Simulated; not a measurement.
# AlAs (F-43m): G0W0 under other settings

A base run on AlAs (F-43m), then changed inputs.

Calculated with an electronic-structure code; G0W0 on PBE, plane waves, PAW; PAW set soft_1.

### Step 1. The starting structure

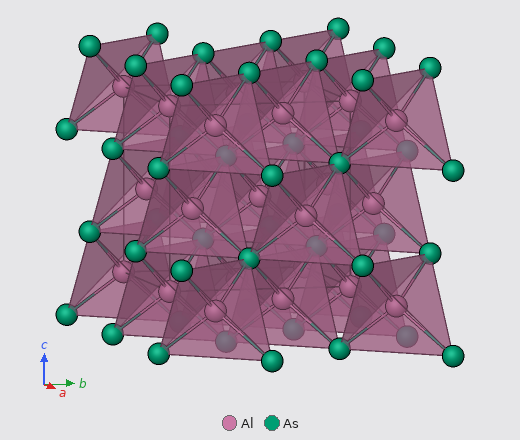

The cell as given, slightly off an axis (aluminium pink, arsenic teal). 2×1×1 cells are drawn. This picture shows the conventional cell, with its axes. Some periodic images of atoms are drawn too.

The cell and positions come from the Crystallography Open Database and are kept as given unless a step says otherwise.

### Step 2. The base run: 4×4×4 mesh, 102 empty bands, screening to 100 eV, PAW set soft_1 files

G0W0 replaces the xc potential by the self-energy, built once from these orbitals. Only a window of levels is corrected, while the sums run over the empty bands that the input names. This step takes PAW set soft_1 files.

input.yaml reads:

```yaml
crystal:
  lattice:
    - [0.0, 2.8304, 2.8304]
    - [2.8304, 0.0, 2.8304]
    - [2.8304, 2.8304, 0.0]
  atoms:
    - { symbol: Al, position: [0.0, 0.0, 0.0] }
    - { symbol: As, position: [0.25, 0.25, 0.25] }
kpoints:
  mp_grid: { grid: [4, 4, 4] }
hamiltonian:
  xc: pbe
  pseudopotentials: { kind: paw, paw: { folder: soft_1 } }
scf:
  occupations: { method: fixed }
gw:
  n_empty_bands: 102
  ecut_chi: 100
  qp_bands: [v2, c2]
  qp_kpoints: band_edges
  screening: { model: contour_deformation }
```

Launch:

```console
dft run input.yaml --threads 3 --pin off --max-ram 92160MiB --backend cuda --events-out ev --progress --plain --runs-dir out --devices 1 --max-vram 13GiB
```

Numbers of over 12 decimals in the logs are rounded to 6 here.

Output:

```text
GPUs: using 1 of 1 available (devices: 1).
Engine: dft, x86_64-unknown-linux-gnu
Pseudopotentials: kind: paw
Pseudopotential: Al, paw, valence charge 3, recommended cutoff 420 eV (normal), soft_1/Al.paw
Pseudopotential: As, paw, valence charge 15, recommended cutoff 420 eV (normal), soft_1/As.paw
Functional definition: PBE
  parameter kappa = 0.804
  parameter beta = 0.066725
  exchange = pbe_x(kappa = kappa, mu = beta*pi^2/3)
  correlation = pbe_c(beta = beta)
device memory: the entry about to start is reckoned to put 0.8 GiB on a device that reports 44.5 GiB free (of which the cap on the GPU budget leaves the run 13.0 GiB)
GPU FFT provider: cuFFT
GPU libraries: cuBLAS 13.8.2, cuFFT 12.4.0, cuSOLVER 12.3.4
Crystal: 2 atoms, lattice volume = 45.350 Å³
Basis set: ecut = 420 eV, 893 PW (Γ)
Bands: 13, of which v1, the nominal top of the filled ones, is band 9 counted from 1 (8 counted from 0)
Symmetry: 24 space group operations
Space group: F-43m (ITA 216), of the structure as read, at distance tolerance 3.6e-5 Å
k-points: 8 of 64 (time reversal used)
Non-local potential: Al, projectors of the file, l = 0: 2, l = 1: 2, l = 2: 1
Non-local potential: As, projectors of the file, l = 0: 2, l = 1: 2, l = 2: 3, l = 3: 1
PAW form: soft (Blöchl's): semilocal exchange-correlation on the pseudo side does not see the compensation charge
PAW one-centre angular grid: Al, 110 points (default); XC on 64 Gauss nodes
PAW one-centre angular grid: As, 590 points (default); XC on 64 Gauss nodes
Initial density: superposition of atomic densities (chi_scale 0.1, normalization cell, long waves kept (reshape's long-wave potential 0.00 eV rms))
Initial wavefunctions: pseudopotential atomic-orbital guess
GPU buffer pool allocated for 19683 grid points (all kernels)
GPU transforms: local potential and band sums: pruned to the plane-wave sphere, on 25×27×27
Functional: x = pbe(κ = 0.804, μ = 0.219515), c = pbe(β = 0.066725)
SCF iter   1: F=—  HF=-5394.641825 eV  |F-HF|=—  |Δ(HF+E_count)|=         —  Δρ=3.79e-2  dr2=7.48e-1  ethr=3.10e-3  ⟨swp⟩=4.4  Hψ=530  notcnv=0  defer=12
preconditioner: auto → none  [insulator: Δε(μ)=1.808 eV  Ē_g=10.031 eV  n_scr=14 (ndim 8)  ℏωp=15.6 eV  f_vac=0.000  ε∞_Penn≈3.4]
SCF iter   2: F=—  HF=-5394.506983 eV  |F-HF|=—  |Δ(HF+E_count)|=   1.35e-1  Δρ=1.74e-2  dr2=1.03e-1  ethr=3.10e-3  ⟨swp⟩=2.1  Hψ=198  notcnv=0  defer=9
SCF iter   3: F=—  HF=-5394.497754 eV  |F-HF|=—  |Δ(HF+E_count)|=   9.23e-3  Δρ=4.40e-3  dr2=9.99e-3  ethr=5.72e-4  ⟨swp⟩=3.0  Hψ=198  notcnv=0  defer=10
SCF iter   4: F=—  HF=-5394.495044 eV  |F-HF|=—  |Δ(HF+E_count)|=   2.71e-3  Δρ=8.69e-4  dr2=1.81e-4  ethr=5.55e-5  ⟨swp⟩=2.1  Hψ=197  notcnv=0  defer=12
[...]
E_nonlocal   = -383.223455
  E_hartree    = 1296.310002
  E_xc         = -108.461595
  E_vxc        = -103.407073  (∫ρ·V_xc dr)
  E_paw        = -2483.013144  (= ΣΔE_a)
  E_vpaw       = -115.983507  (= ΣTr[D̂ρ^β])
  E_aug_tail   = -0.000005  (compensation charges beyond the density's cutoff)
  E_ewald      = -1456.336059
  E_smearing   = -0.000000  (= −TS)
  E_closure    = 0.000000  (closes the sum)
  Σ components = -5394.495118   (vs F -5394.495118, Δ=0.00e0)
--- Band table (eV; the first three rows and the last of 8) ---
  k-point 0: bands = [... 5 lower, -5.7126, 6.1492, 6.1492, 6.1492, 8.1991, 10.4253, 10.4253, 10.4253]
  k-point 1: bands = [... 5 lower, -5.1349, 2.7612, 5.6700, 5.6700, 8.7571, 11.0479, 11.0479, 12.5997]
  k-point 2: bands = [... 5 lower, -4.2908, 0.5743, 5.3241, 5.3241, 8.2823, 10.8145, 10.8145, 13.8912]
  k-point 7: bands = [... 5 lower, -3.7075, 1.0546, 2.9705, 3.3229, 10.4642, 11.7859, 11.8398, 12.1983]
--- G₀W₀: contour deformation, 7 samples at zero and on the imaginary axis and 2 off it, 64 q-points, 102 empty bands' worth ---
  eigenvalues of the whole cell's RPA ε∞ on this k-mesh (on a slab, of 1 + 4πα/V) = 14.3297, 14.3297, 14.3297; static W/v taken at q = 0 is 0.069785
  bands read: the sum over 111 bands ends inside a degenerate multiplet in 3 slots, whose members it reads at an even weight; the widest, k=0: bands 110 to 112 (counted from 1) at 2/3 each
  gw.qp_kpoints: band_edges: 6 of 8 stored k-points solved, in 1 pass; an edge of the gap read off the rows below is read off those points alone
    valence top: of the k-points left out ik 5 came nearest to being solved in a further pass, in band 9 (counted from 1, as in the quasiparticle table): it holds the edge there only if its correction is more favourable than any solved in that band by at least 0.899 eV; those differ by 0.111 eV
    conduction bottom: of the k-points left out ik 5 came nearest to being solved in a further pass, in band 10 (counted from 1, as in the quasiparticle table): it holds the edge there only if its correction is more favourable than any solved in that band by at least 1.966 eV; those differ by 0.429 eV
    ik  band        ε_KS         Σx   Σc(E_QP)       V_xc       Z   E_QP_lin       E_QP  E_QP is
     0     8      6.1492   -15.9820     1.4805   -13.9400  0.7700     5.5839     5.5877  root
     0     9      6.1492   -15.9820     1.4805   -13.9400  0.7700     5.5839     5.5877  root
     0    10      8.1991    -9.3900    -4.0594   -13.8754  0.7804     8.6274     8.6252  root
     0    11     10.4253    -6.5894    -4.3781   -11.1964  0.7637    10.6551    10.6542  root
     1     8      5.6700   -15.8098     1.5921   -13.6355  0.7663     5.0834     5.0878  root
     1     9      5.6700   -15.8098     1.5921   -13.6355  0.7663     5.0834     5.0878  root
     1    10      8.7571    -7.8597    -4.0576   -12.2037  0.7778     9.0445     9.0434  root
     1    11     11.0479    -6.3397    -4.5501   -11.1055  0.7554    11.2644    11.2636  root
[...]
6     8      3.9746   -15.4786     2.1964   -12.6101  0.7472     3.2936     3.3025  root
     6     9      3.9746   -15.4786     2.1964   -12.6101  0.7472     3.2936     3.3025  root
     6    10      7.5705    -5.3767    -3.7330    -9.1070  0.7883     7.5678     7.5678  root
     6    11      8.4336    -6.3917    -3.8033   -10.2951  0.7851     8.5338     8.5337  root
[key lines of the parts left out:]
SCF converged after 7 iterations
Free energy (F): -5394.495118 eV
Fermi energy:    6.149239 eV
```

It took 8 s on 1 × NVIDIA H100 80GB HBM3 (shared by 6 runs) with 3 threads of AMD EPYC 7R13 (Zen 3), shared host; peak memory 1 GiB.

Numbers from this step:

* bands summed: 111
* RPA ε∞ on this mesh (eigenvalues): 14.33, 14.33, 14.33
* plane waves in the screening matrix: 113
* q-points in the mesh: 64
* G0W0 gap on the mesh: 1.980 eV
* k of the valence top: 0, 0, 0
* k of the conduction bottom: 0, -0.5, -0.5
* starting gap on the mesh: 1.421 eV
* Z at the valence top: 0.7700
* Z at the conduction bottom: 0.7883
* least direct G0W0 gap on the computed points: 3.037 eV

The gap on the mesh goes from 1.42 eV to 1.98 eV, a correction of +0.56 eV. Between the two edge states, bare exchange in place of the xc potential would open the gap by 5.77 eV, and correlation takes back 5.21 eV.

### Step 3. Variant: norm-conserving files, smooth pair densities

This step: G0W0 on PBE, plane waves, norm-conserving pseudopotentials.

input.yaml, the sections that differ from step 2:

```yaml
hamiltonian:
  xc: pbe
  pseudopotentials: { kind: nc }
gw:
  n_empty_bands: 73
  ecut_chi: 80
  qp_bands: [v2, c2]
  qp_kpoints: band_edges
  screening: { model: contour_deformation }
  pair_densities: pseudo
# crystal, kpoints, scf: as in step 2
```

Output:

```text
GPUs: using 1 of 1 available (devices: 1).
[...]
GPU FFT provider: cuFFT
GPU libraries: cuBLAS 13.8.2, cuFFT 12.4.0, cuSOLVER 12.3.4
Crystal: 2 atoms, lattice volume = 45.350 Å³
Basis set: ecut = 1142.878222 eV, 3943 PW (Γ)
Bands: 13, of which v1, the nominal top of the filled ones, is band 9 counted from 1 (8 counted from 0)
[... 1 set-up line as in the run before ...]
[...]
k-points: 8 of 64 (time reversal used)
[...]
GPU buffer pool allocated for 91125 grid points (all kernels)
[...]
SCF iter   1: F=—  HF=-3054.506847 eV  |F-HF|=—  |Δ(HF+E_count)|=         —  Δρ=3.81e-2  dr2=7.13e-1  ethr=3.10e-3  ⟨swp⟩=5.4  Hψ=558  notcnv=0  defer=12
[...]
SCF iter   6: F=-3054.360773 eV  HF=-3054.360773 eV  |F-HF|=2.90e-8  |Δ(HF+E_count)|=   1.95e-6  Δρ=1.09e-5  dr2=2.74e-8  ethr=5.56e-10  ⟨swp⟩=6.5  Hψ=578  notcnv=0
SCF 1 converged in 6 iterations: F = -3054.360773 eV  dr2 = 2.74e-8
[...]
0     8      6.5371   -15.3589     1.9457   -12.4695  0.7711     5.5816     5.5935  root
     0     9      6.5371   -15.3589     1.9457   -12.4695  0.7711     5.5816     5.5935  root
     0    10      8.5743    -7.5858    -3.8939   -11.5319  0.7802     8.6265     8.6265  root
     0    11     10.8081    -4.8715    -4.3540    -9.4297  0.7631    11.0130    11.0123  root
     1     8      6.0562   -15.0855     2.0192   -12.1316  0.7671     5.1091     5.1215  root
     1     9      6.0562   -15.0855     2.0192   -12.1316  0.7671     5.1091     5.1215  root
     1    10      9.1354    -6.1283    -3.9650   -10.2018  0.7776     9.2441     9.2439  root
     1    11     11.4336    -4.8479    -4.4953    -9.5210  0.7557    11.6121    11.6114  root
[...]
6     8      4.3579   -14.7026     2.5465   -11.2067  0.7475     3.3903     3.4085  root
     6     9      4.3579   -14.7026     2.5465   -11.2067  0.7475     3.3903     3.4085  root
     6    10      7.9554    -4.5930    -3.7170    -8.3089  0.7884     7.9544     7.9544  root
     6    11      8.8191    -5.0855    -3.7677    -8.9744  0.7854     8.9405     8.9403  root
[key lines of the parts left out:]
SCF converged after 6 iterations
Free energy (F): -3054.360773 eV
Fermi energy:    6.537056 eV
```

Run time: 7.4 s. Hardware: 1 × NVIDIA H100 80GB HBM3 (shared by 6 runs) with 3 threads; peak memory 0.95 GiB; 5.9 s of CPU time.

The G0W0 gap on the mesh is 2.361 eV.

Against the base:

```tsv
setting	base	variant
files	PAW set soft_1	norm-conserving
empty bands	102	73
screening cutoff (eV)	100	80
pair densities	-	pseudo
```

```tsv
quantity	variant	base
starting gap on the mesh	1.418	1.421
G0W0 gap on the mesh	2.361	1.980
least direct G0W0 gap on the computed points	3.033	3.037
Z at the valence top	0.771	0.770
Z at the conduction bottom	0.788	0.788
```

### Step 4. Variant: fewer bands

This step: G0W0 on PBE, plane waves, PAW; PAW set soft_1.

input.yaml, the sections that differ from step 3:

```yaml
hamiltonian:
  xc: pbe
  pseudopotentials: { kind: paw, paw: { folder: soft_1 } }
gw:
  n_empty_bands: 51
  ecut_chi: 60
  qp_bands: [v2, c2]
  qp_kpoints: band_edges
  screening: { model: contour_deformation }
# crystal, kpoints, scf: as in step 3
```

Output:

```text
GPUs: using 1 of 1 available (devices: 1).
[...]
GPU FFT provider: cuFFT
GPU libraries: cuBLAS 13.8.2, cuFFT 12.4.0, cuSOLVER 12.3.4
Crystal: 2 atoms, lattice volume = 45.350 Å³
Basis set: ecut = 420 eV, 893 PW (Γ)
Bands: 13, of which v1, the nominal top of the filled ones, is band 9 counted from 1 (8 counted from 0)
[... 1 set-up line as in the run before ...]
[...]
k-points: 8 of 64 (time reversal used)
[...]
GPU buffer pool allocated for 19683 grid points (all kernels)
[...]
SCF iter   1: F=—  HF=-5394.641825 eV  |F-HF|=—  |Δ(HF+E_count)|=         —  Δρ=3.79e-2  dr2=7.48e-1  ethr=3.10e-3  ⟨swp⟩=4.4  Hψ=530  notcnv=0  defer=12
[...]
SCF iter   7: F=-5394.495118 eV  HF=-5394.495118 eV  |F-HF|=1.27e-9  |Δ(HF+E_count)|=   2.49e-7  Δρ=1.66e-6  dr2=1.59e-9  ethr=5.56e-10  ⟨swp⟩=4.6  Hψ=473  notcnv=0
SCF 1 converged in 7 iterations: F = -5394.495118 eV  dr2 = 1.59e-9
[...]
0     8      6.1492   -15.9820     1.7544   -13.9400  0.7725     5.8607     5.8616  root
     0     9      6.1492   -15.9820     1.7544   -13.9400  0.7725     5.8607     5.8616  root
     0    10      8.1991    -9.3900    -3.8550   -13.8754  0.7814     8.8346     8.8295  root
     0    11     10.4253    -6.5894    -4.2424   -11.1964  0.7643    10.7922    10.7900  root
     1     8      5.6700   -15.8098     1.8470   -13.6355  0.7684     5.3414     5.3428  root
     1     9      5.6700   -15.8098     1.8470   -13.6355  0.7684     5.3414     5.3428  root
     1    10      8.7571    -7.8597    -3.8990   -12.2037  0.7786     9.2047     9.2021  root
     1    11     11.0479    -6.3397    -4.4092   -11.1055  0.7566    11.4071    11.4045  root
[...]
6     8      3.9746   -15.4786     2.3987   -12.6101  0.7487     3.5009     3.5048  root
     6     9      3.9746   -15.4786     2.3987   -12.6101  0.7487     3.5009     3.5048  root
     6    10      7.5705    -5.3767    -3.6361    -9.1070  0.7886     7.6648     7.6647  root
     6    11      8.4336    -6.3917    -3.6872   -10.2951  0.7857     8.6503     8.6498  root
[key lines of the parts left out:]
SCF converged after 7 iterations
Free energy (F): -5394.495118 eV
Fermi energy:    6.149239 eV
```

Elapsed: 10 s, on 1 × NVIDIA H100 80GB HBM3 (shared by 6 runs) with 3 threads; peak memory 0.99 GiB; 5.4 s of CPU time.

Against the base:

```tsv
setting	base	variant
empty bands	102	51
screening cutoff (eV)	100	60
```

```tsv
quantity	variant	base
starting gap on the mesh	1.421	1.421
G0W0 gap on the mesh	1.803	1.980
least direct G0W0 gap on the computed points	2.968	3.037
Z at the valence top	0.772	0.770
Z at the conduction bottom	0.789	0.788
```

### Step 5. Variant: other PAW set

This step: G0W0 on PBE, plane waves, PAW.

input.yaml, the sections that differ from step 4:

```yaml
hamiltonian:
  xc: pbe
  pseudopotentials: { kind: paw, source: dft }
gw:
  n_empty_bands: 102
  ecut_chi: 100
  qp_bands: [v2, c2]
  qp_kpoints: band_edges
  screening: { model: contour_deformation }
# crystal, kpoints, scf: as in step 4
```

Output:

```text
GPUs: using 1 of 1 available (devices: 1).
[...]
GPU FFT provider: cuFFT
GPU libraries: cuBLAS 13.8.2, cuFFT 12.4.0, cuSOLVER 12.3.4
Crystal: 2 atoms, lattice volume = 45.350 Å³
Basis set: ecut = 900 eV, 2733 PW (Γ)
Bands: 17, of which v1, the nominal top of the filled ones, is band 13 counted from 1 (12 counted from 0)
[... 1 set-up line as in the run before ...]
[...]
k-points: 8 of 64 (time reversal used)
[...]
GPU buffer pool allocated for 64000 grid points (all kernels)
[...]
SCF iter   1: F=—  HF=-7288.287397 eV  |F-HF|=—  |Δ(HF+E_count)|=         —  Δρ=4.51e-2  dr2=6.89e-1  ethr=3.10e-3  ⟨swp⟩=5.1  Hψ=632  notcnv=0  defer=8
[...]
SCF iter   7: F=-7288.114542 eV  HF=-7288.114542 eV  |F-HF|=3.08e-9  |Δ(HF+E_count)|=   2.63e-7  Δρ=4.19e-6  dr2=5.42e-9  ethr=3.85e-10  ⟨swp⟩=6.9  Hψ=736  notcnv=0
SCF 1 converged in 7 iterations: F = -7288.114542 eV  dr2 = 5.42e-9
[...]
0    12      7.1209   -15.9833     1.4680   -13.9492  0.7709     6.5509     6.5548  root
     0    13      7.1209   -15.9833     1.4680   -13.9492  0.7709     6.5509     6.5548  root
     0    14      9.1670    -9.3480    -4.1051   -13.8324  0.7815     9.5481     9.5464  root
     0    15     11.3922    -6.6041    -4.4158   -11.2154  0.7651    11.5883    11.5877  root
     1    12      6.6402   -15.8154     1.5789   -13.6470  0.7672     6.0462     6.0507  root
     1    13      6.6402   -15.8154     1.5789   -13.6470  0.7672     6.0462     6.0507  root
     1    14      9.7240    -7.8377    -4.1044   -12.1864  0.7790     9.9691     9.9683  root
     1    15     12.0178    -6.3492    -4.5857   -11.1227  0.7564    12.2063    12.2056  root
[...]
6    12      4.9423   -15.4945     2.1843   -12.6281  0.7482     4.2511     4.2601  root
     6    13      4.9423   -15.4945     2.1843   -12.6281  0.7482     4.2511     4.2601  root
     6    14      8.5398    -5.3823    -3.7551    -9.1196  0.7893     8.5220     8.5220  root
     6    15      9.4030    -6.3725    -3.8474   -10.2891  0.7861     9.4722     9.4721  root
[key lines of the parts left out:]
SCF converged after 7 iterations
Free energy (F): -7288.114542 eV
Fermi energy:    7.120916 eV
```

Elapsed: 15 s, on 1 × NVIDIA H100 80GB HBM3 (shared by 6 runs) with 3 threads; peak memory 1.1 GiB.

The G0W0 gap on the mesh is 1.967 eV.

Against the base:

```tsv
setting	base	variant
files	PAW set soft_1	hard PAW
```

```tsv
quantity	variant	base
starting gap on the mesh	1.419	1.421
G0W0 gap on the mesh	1.967	1.980
least direct G0W0 gap on the computed points	2.992	3.037
Z at the valence top	0.771	0.770
Z at the conduction bottom	0.789	0.788
```

### Step 6. What came out

```yaml
base: 1.98 eV, 8 s
norm_conserving_files_smooth_pair_densities: 2.36 eV, 7.4 s
fewer_bands: 1.80 eV, 10 s
other_paw_set: 1.97 eV, 15 s
```

In words: Norm-conserving files, smooth pair densities: the gap moves by +0.38 eV (the plane-wave cutoff goes from 420 to 1142.88 eV). The variant differs from the base in files, empty bands, screening cutoff and pair densities together, so the change can't be laid to one of them. Fewer bands: the gap moves by −0.18 eV; such settings are too crude to quote. The variant differs from the base in empty bands and screening cutoff together, so the change can't be laid to one of them. Other PAW set: the gap moves by −0.01 eV (the plane-wave cutoff goes from 420 to 900 eV). All runs here use a coarse mesh and modest cutoffs; they test settings and are not final values. The 4×4×4 mesh is coarse for this cell (its supercell is 16 Å along the shortest edge). The RPA ε∞ on it, from the PBE start, is 14.33; such meshes misread the long-range screening, most where the gap is narrow. The many-body steps are scalar-relativistic: spin-orbit coupling is not in them.

[Paths, hosts, dates, memory and timing lines, banners, echoed tables and standing remarks are left out of the program output.]

[Logs are printed without paths, hosts, clocks, repeated set-up lines and the standing remarks that a program may print on its own settings, such as how far it seeks lower states.]

[Runs of the session that timed out or met a known fault of the program may be left out.]

[Cells called generated may have been cut or substituted from an entry of the Crystallography Open Database or the Materials Project.]

[Hosts, paths, dates, database ids (printed as entryN), source tags and the programs' standing remarks are cut or masked in the printed files.]
